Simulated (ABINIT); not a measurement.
# The band structure of CsHO

CsHO in the orthorhombic space group Cmc2₁, with a = 4.322 Å, b = 11.383 Å and c = 4.504 Å. These bands were taken from an LDA calculation by ABINIT (a plane-wave cutoff of 980 eV). Dots are the computed points. Zero is the top of the valence band.

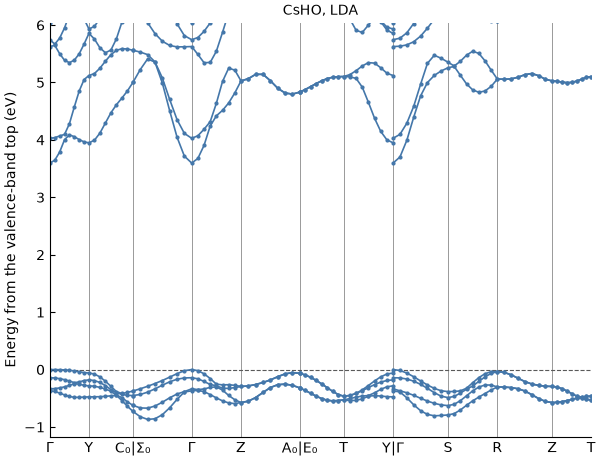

Both band edges lie at Γ on this path. The gap is 3.60 eV and direct on this path, to within 0.01 eV. The uppermost set of filled bands, four in number, spans 0.9 eV on these lines. LDA as a rule gives too small a gap, so the measured one is probably larger. The run leaves out spin–orbit coupling, which splits some of these bands by up to a few tenths of an eV. The run says nothing on whether this crystal structure is the stable one.

| point | highest filled (eV) | lowest empty (eV) | difference (eV) |
| --- | --- | --- | --- |
| Γ | 0.00 | 3.60 | 3.60 |
| Y | −0.06 | 3.95 | 4.01 |
| C₀ | −0.37 | 5.00 | 5.37 |
| Σ₀ | −0.37 | 5.00 | 5.37 |
| Z | −0.29 | 5.03 | 5.32 |
| A₀ | −0.07 | 4.83 | 4.90 |
| E₀ | −0.07 | 4.83 | 4.90 |
| T | −0.46 | 5.10 | 5.57 |
| S | −0.38 | 5.26 | 5.64 |

Measured cost of this study's runs, whether or not they are used above (ABINIT, LDA, CsHO, 6 atoms, cutoff 36 Ha), all on 4 MPI ranks of Arm Neoverse V2, shared host:

| run | k-mesh | wall time |
| --- | --- | --- |
| SCF | 6×6×4 | 76 s |
| bands | – | 82 s |

Each time is that of one step. Some steps read the files of earlier runs, which need not all be listed here.
